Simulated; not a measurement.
# KNbAl$_{4}$: what the fields show

Input

```
crystal:
  lattice:
    - [0.0, 3.8653766752, 3.8653766752]
    - [3.8653766752, 0.0, 3.8653766752]
    - [3.8653766752, 3.8653766752, 0.0]
  atoms:
    - { symbol: K, position: [0.75, 0.75, 0.75] }
    - { symbol: Al, position: [0.8771002203, 0.3742999266, 0.3742999266] }
    - { symbol: Al, position: [0.3742999266, 0.3742999266, 0.3742999266] }
    - { symbol: Al, position: [0.3742999266, 0.8771002203, 0.3742999266] }
    - { symbol: Al, position: [0.3742999266, 0.3742999266, 0.8771002203] }
    - { symbol: Nb, position: [0.0, 0.0, 0.0], spin: 1.23 }
basis:
  ecutwfc: 420
kpoints:
  mp_grid: { grid: [8, 8, 8] }
  band_path:
    path:
      - [[0.0, 0.0, 0.0], [-0.5, -0.5, 0.0], [-0.375, -0.375, 0.25]]
      - [[-0.375, 0.0, 0.375], [0.0, 0.0, 0.0], [0.0, 0.0, 0.5], [-0.5, -0.25, 0.25], [-0.5, -0.5, 0.0]]
    npoints: 14
hamiltonian:
  xc: pbe
scf:
  occupations: { method: gaussian, width: 0.1 }
  n_extra_bands: 15
output:
  forces: true
  stress: true
  eigenvalues: true
  populations: true
  dos: { projected: true, de: 0.02, nscf_kmesh: { grid: [10, 10, 10] } }
  bader: true
  write_density: true
  write_potential: true
  elf: true
  volumetric_format: npy
magnetization:
  spin_polarized: true
checkpoint:
  read: start.run
  write: ck
  compress: false
  write_wavefunctions: false
  write_every: 100000
```

Run with:

```sh
dft run input.yaml --threads 1 --pin off --max-ram 2560MiB --backend cpu --events-out ev --progress --plain --runs-dir out
```

Below, planes, directions and counts refer to the conventional cell (a = 7.73 Å, b = 7.73 Å, c = 7.73 Å, α = 90.00°, β = 90.00°, γ = 90.00°).

Space group F-43m; a structure generated by program, which may or may not match a known phase; spin-polarised.

Level of theory: DFT PBE, scalar-relativistic, plane waves, PAW.

The density is the valence pseudo-density of a PAW calculation; it isn't the true density close to the nuclei.

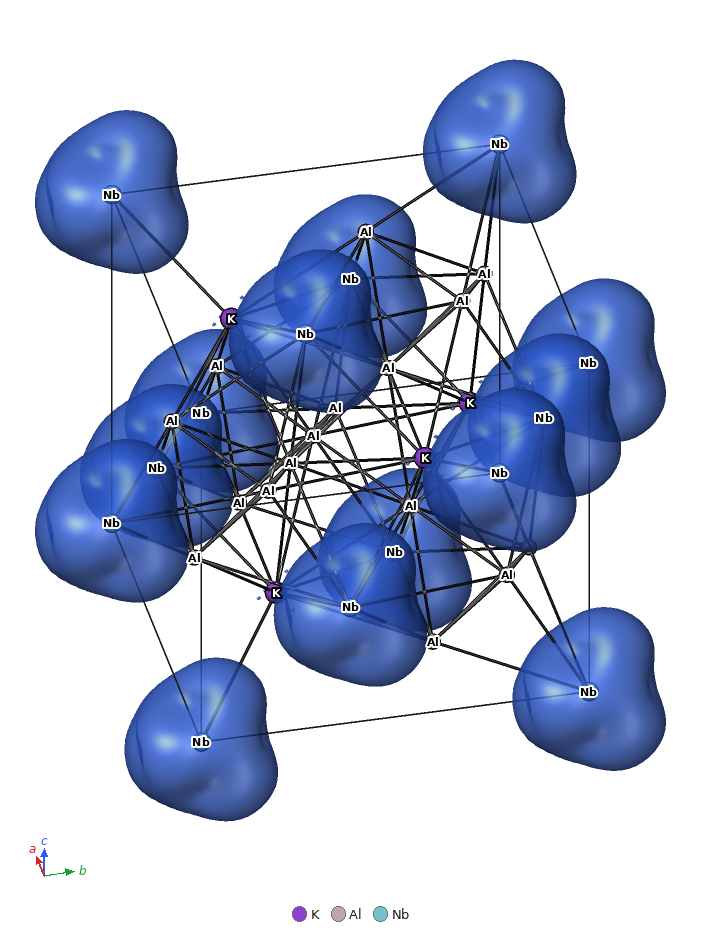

Figure 1. Isosurface of the magnetisation density (up minus down) at +0.03 e/Å³ (blue), seen at an oblique angle. Sticks mark near contacts.

> Describe the spin distribution.

The spin density sits on Nb: +1.1 μB (×4) in one cell of 24 atoms, with smaller moments on other sites: K (up to +0.05 μB): parallel moments, as they must be, since the calculation's own cell holds one magnetic site. The cell of the calculation (6 atoms) carries 1.6 μB of net spin moment.

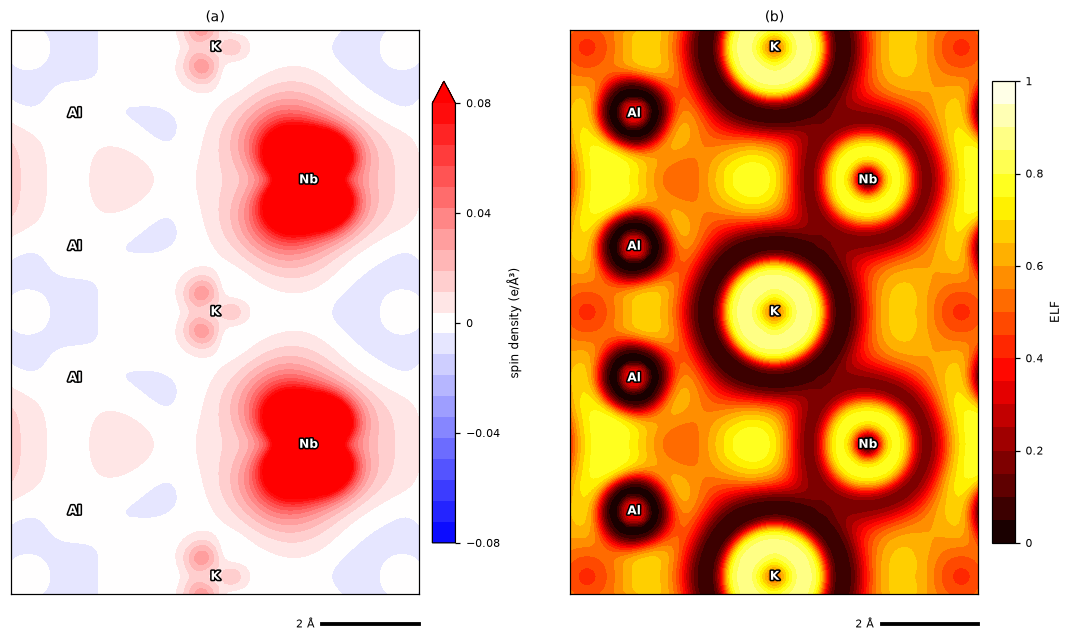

Figure 2. (a) spin density (up minus down); (b) electron localisation function on the (101) plane of the conventional cell.

> Interpret the plot.

- The plane passes through K, Al and Nb nuclei.
- Al–Al (2.72 Å): the ELF peaks at about 0.65 between the atoms.
- K–Al (3.21 Å): the ELF is about 0.10 at the midpoint: no shared electron pair shows on this line.
- K–Nb (3.35 Å): the ELF is about 0.10 at the midpoint; no localised pair shows between them.
- The features right at K and Nb lie inside the PAW spheres, where the map follows smoothed inner orbitals and isn't to be read closely.

> Which way does charge flow, and how much by Bader's partition?

Electrons move from K and Nb towards Al. Bader charges: K +0.54, Al −0.23 and Nb +0.39 e.

> Does the calculation give a band gap?

It is gapless in this calculation (a metal or semimetal).

Run time: the PBE single point behind this (6 atoms in its input) took 72 s of wall time on one thread of Intel Xeon Platinum 8581C (Emerald Rapids), with a peak memory of 0.77 GiB. The host was shared with other jobs. The program was a development build.
